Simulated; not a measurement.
**Single-point calculation of SiC**

System: SiC (P6₃mc, 8 atoms in the cell).
Method: DFT PBE, scalar-relativistic, plane waves, PAW, no spin polarisation.

The structure derives from a Materials Project entry. It belongs to a series of runs on one base structure; here: band edges sought over the zone.

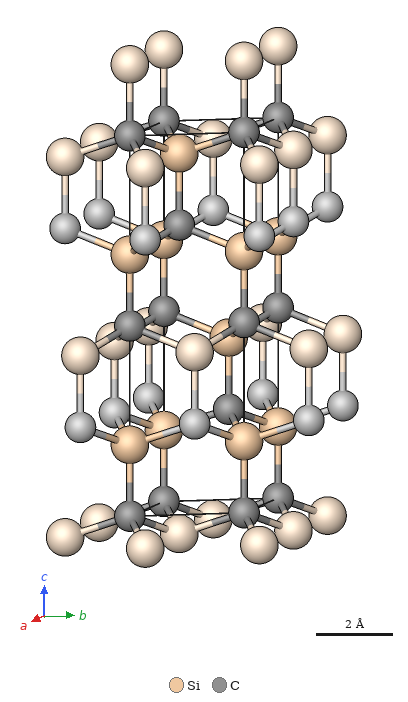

*The input geometry (ball-and-stick view of the cell of the calculation, seen slightly off an axis; neighbours outside the cell are drawn fainter).*

The input:
```yaml
crystal:
  lattice:
    - [3.0941201827, -2.9e-09, 0.0]
    - [-1.5470600888, 2.679586682, 0.0]
    - [0.0, 0.0, 10.1293391947]
  atoms:
    - { symbol: Si, position: [0.6666666667, 0.3333333333, 0.9378441882] }
    - { symbol: Si, position: [0.3333333333, 0.6666666667, 0.4378441882] }
    - { symbol: Si, position: [0.0, 0.0, 0.6878995562] }
    - { symbol: Si, position: [0.0, 0.0, 0.1878995562] }
    - { symbol: C, position: [0.6666666667, 0.3333333333, 0.7498074459] }
    - { symbol: C, position: [0.3333333333, 0.6666666667, 0.2498074459] }
    - { symbol: C, position: [0.0, 0.0, 0.5004478097] }
    - { symbol: C, position: [0.0, 0.0, 0.0004478097] }
basis:
  ecutwfc: 420
  xc_grid: 2
kpoints:
  mp_grid: { grid: [12, 12, 4] }
  band_path: { path: [VBM, CBM], npoints: 2 }
hamiltonian:
  xc: pbe
scf:
  occupations: { method: gaussian, width: 0.01 }
output:
  forces: true
  stress: true
  eigenvalues: true
```

Machine: 4 threads of Intel Xeon (Sapphire Rapids), 32 GiB of memory available, shared host.

Run as:
```bash
dft run input.yaml --threads 4 --pin off --max-ram 8192MiB --backend cpu --events-out ev --progress --plain --runs-dir out
```

The program's output:
```
Engine: dft, x86_64-unknown-linux-gnu
Pseudopotentials: kind: paw
Pseudopotential: Si, paw, valence charge 4, recommended cutoff 420 eV (normal), Si.paw
Pseudopotential: C, paw, valence charge 4, recommended cutoff 420 eV (normal), C.paw
Functional definition: PBE
  parameter kappa = 0.804
  parameter beta = 0.06672455060314922
  exchange = pbe_x(kappa = kappa, mu = beta*pi^2/3)
  correlation = pbe_c(beta = beta)
Crystal: 8 atoms, lattice volume = 83.982 Å³
Basis set: ecut = 420 eV, 1629 PW (Γ), exchange–correlation on 48×48×144 points (8 copies of the dense FFT grid, shifted against one another)
Bands: 24, of which v1, the nominal top of the filled ones, is band 16 counted from 1 (15 counted from 0)
Symmetry: 12 space group operations
Space group: P63mc (ITA 186), of the structure as read, at distance tolerance 4.4e-5 Å
k-points: 57 of 576 (time reversal used)
Non-local potential: Si, projectors of the file, l = 0: 2, l = 1: 2, l = 2: 2
Non-local potential: C, projectors of the file, l = 0: 2, l = 1: 2, l = 2: 1
PAW form: soft (Blöchl's): semilocal exchange-correlation on the pseudo side does not see the compensation charge
PAW one-centre angular grid: Si, 110 points (default); XC on 64 Gauss nodes
PAW one-centre angular grid: C, 110 points (default); XC on 64 Gauss nodes
Initial density: superposition of atomic densities (neutral atoms: chi_scale 0, normalization atom), corrected by the library's trained network
Initial wavefunctions: pseudopotential atomic-orbital guess
Functional: x = pbe(κ = 0.804, μ = 0.2195149727645171), c = pbe(β = 0.06672455060314922)
SCF iter   1: F=—  HF=-3548.646685 eV  |F-HF|=—  |Δ(HF+E_count)|=         —  Δρ=2.80e-3  dr2=7.19e-3  ethr=1.77e-3  ⟨swp⟩=6.4  Hψ=7585  notcnv=0
preconditioner: auto → none  [insulator: Δε(μ)=2.196 eV  Ē_g=11.828 eV  σ=0.010 eV  W_gap=1.00  n_scr=6 (ndim 8)  ℏωp=22.9 eV  f_vac=0.000  D(μ)=0.00/eV (n_scr^D=0)  ε∞_Penn≈4.8]
SCF iter   2: F=—  HF=-3548.646231 eV  |F-HF|=—  |Δ(HF+E_count)|=   4.54e-4  Δρ=7.48e-4  dr2=2.44e-4  ethr=2.25e-5  ⟨swp⟩=2.4  Hψ=2867  notcnv=0  defer=167
SCF iter   3: F=—  HF=-3548.646443 eV  |F-HF|=—  |Δ(HF+E_count)|=   2.12e-4  Δρ=3.02e-4  dr2=3.47e-5  ethr=7.63e-7  ⟨swp⟩=2.4  Hψ=2164  notcnv=0  defer=167
SCF iter   4: F=—  HF=-3548.646400 eV  |F-HF|=—  |Δ(HF+E_count)|=   4.24e-5  Δρ=5.60e-5  dr2=5.57e-6  ethr=1.09e-7  ⟨swp⟩=2.0  Hψ=2063  notcnv=0  defer=167
SCF iter   5: F=—  HF=-3548.646400 eV  |F-HF|=—  |Δ(HF+E_count)|=   6.81e-8  Δρ=1.68e-5  dr2=1.83e-7  ethr=1.74e-8  ⟨swp⟩=2.0  Hψ=1825  notcnv=0  defer=167
SCF iter   6: F=-3548.646400 eV  HF=-3548.646400 eV  |F-HF|=1.21e-8  |Δ(HF+E_count)|=   2.41e-7  Δρ=3.95e-6  dr2=8.03e-9  ethr=3.13e-10  ⟨swp⟩=9.2  Hψ=6337  notcnv=0
SCF 1 converged in 6 iterations: F = -3548.646400 eV  dr2 = 8.03e-9
  greatest PAW one-centre occupation: 0.644 electrons in one spin orbital (limit 2), on the C atom at site 5 (counted from 0), in its partial waves of l = 0
NSCF: frozen V_eff on 28 k-points
NSCF: frozen V_eff on 28 k-points
NSCF: frozen V_eff on 28 k-points
NSCF: frozen V_eff on 28 k-points
NSCF: frozen V_eff on 4 k-points
NSCF: frozen V_eff on 8 k-points
NSCF: frozen V_eff on 8 k-points
NSCF: frozen V_eff on 8 k-points
NSCF: frozen V_eff on 5 k-points
NSCF: frozen V_eff on 5 k-points
NSCF: frozen V_eff on 3 k-points
SCF converged after 6 iterations
Free energy (F): -3548.646400 eV
Harris-Foulkes:  -3548.646400 eV  (|F-HF|=1.21e-8)
Internal energy: -3548.646400 eV  (E = F + TS)
E sigma→0 (E₀):  -3548.646400 eV
Fermi energy:    10.475358 eV
--- Per-component energies (eV) ---
  E_band       = 110.128933
  E_kinetic    = 539.774750
  E_local      = -422.788515  (includes V_loc(G=0)·N_el)
  E_nonlocal   = 206.616628
  E_hartree    = 129.636742
  E_xc         = -421.022973
  E_vxc        = -436.195729  (∫ρ·V_xc dr)
  E_paw        = -2448.067485  (= ΣΔE_a)
  E_vpaw       = -36.551523  (= ΣTr[D̂ρ^β])
  E_aug_tail   = 0.000048  (compensation charges beyond the density's cutoff)
  E_ewald      = -1132.795596
  E_smearing   = -0.000000  (= −TS)
  E_closure    = 0.000000  (closes the sum)
  Σ components = -3548.646400   (vs F -3548.646400, Δ=0.00e0)
--- Forces (eV/Å), atoms counted from 1 ---
  atom   1  Si     0.00000000     0.00000000     0.00010160
  atom   2  Si     0.00000000    -0.00000000     0.00010160
  atom   3  Si    -0.00000000    -0.00000000     0.00007520
  atom   4  Si     0.00000000     0.00000000     0.00007520
  atom   5  C      0.00000000     0.00000000    -0.00007976
  atom   6  C     -0.00000000    -0.00000000    -0.00007976
  atom   7  C      0.00000000     0.00000000    -0.00009838
  atom   8  C      0.00000000    -0.00000000    -0.00009838
  max |Σ_I F_I| component: 2.67e-6 eV/Å
--- Stress (GPa, compression-positive) ---
        0.000748      -0.000000       0.000000
       -0.000000       0.000748      -0.000000
        0.000000      -0.000000       0.001577
  P = ⅓ Tr σ = 0.0010 GPa (0.010 kbar)
--- Band table (eV; the first three rows and the last of 57) ---
  k-point 0: bands = ["-6.0023", "-4.8392", "-4.8032", "-2.4900", "0.8354", "5.0103", "5.0503", "8.1826", "8.1826", "8.6416", "8.6416", "8.7816", "8.7816", "9.3128", "9.3633", "9.3633", "14.3188", "14.8983", "15.4648", "15.5369", "16.2451", "16.2451", "16.2941", "16.2941"]
  k-point 1: bands = ["-5.9267", "-5.3301", "-4.1926", "-2.8139", "1.2820", "3.6143", "6.4725", "8.2191", "8.2191", "8.4889", "8.4889", "8.8847", "8.9516", "8.9516", "9.3081", "9.3081", "14.3729", "14.7492", "15.7204", "15.7315", "16.2900", "16.2900", "16.3203", "16.3203"]
  k-point 2: bands = ["-5.7013", "-5.7013", "-3.4858", "-3.4858", "2.3174", "2.3174", "7.8248", "7.8248", "8.3252", "8.3252", "8.3252", "8.3252", "9.1576", "9.1576", "9.1576", "9.1576", "14.5271", "14.5271", "15.9660", "15.9660", "16.3445", "16.3445", "16.3445", "16.3445"]
  k-point 56: bands = ["-1.4707", "-1.4707", "-1.3961", "-1.3961", "2.0508", "2.0508", "2.3404", "2.3404", "3.6855", "3.6855", "4.4128", "4.4128", "6.6333", "6.6333", "6.9391", "6.9391", "12.6035", "12.6035", "15.9557", "15.9557", "16.0349", "16.0349", "18.0197", "18.0197"]
```

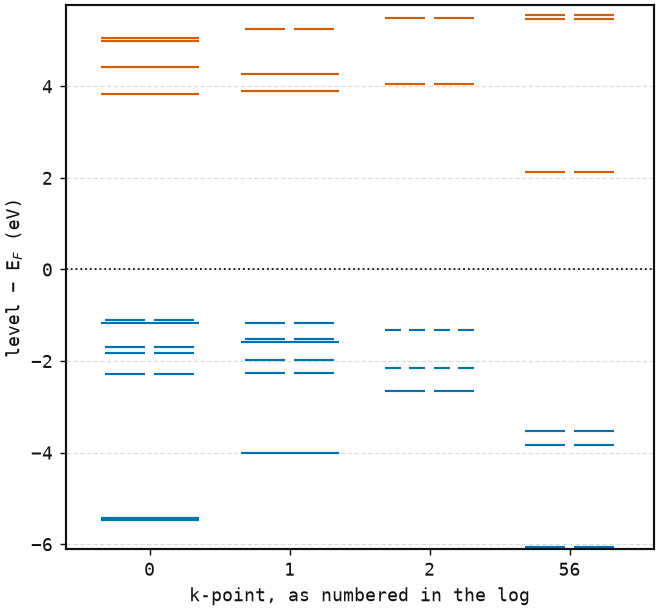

*Kohn–Sham levels near the Fermi level (dotted) at the few k-points that the log prints; levels within 0.02 eV of each other stand side by side.*

Among these points the highest filled and lowest empty levels are 3.24 eV apart; the gap on the full mesh, 2.22 eV, has an edge at a point that isn't printed.

Key numbers:

| quantity | value |
| --- | --- |
| outcome | converged |
| space group (tolerance 0.01 Å) | P6₃mc (186) |
| electrons treated | 32 |
| free energy | −3548.6464 eV |
| Fermi energy | 10.475 eV |
| gap on the k-point mesh | 2.22 eV |
| gap on the band path | 2.22 eV |
| pressure | 0.00 GPa |
| largest force (length of the vector) | under 0.001 eV/Å |
| wall time | 3 s (CPU time 11 s) |
| peak memory | 0.47 GiB |
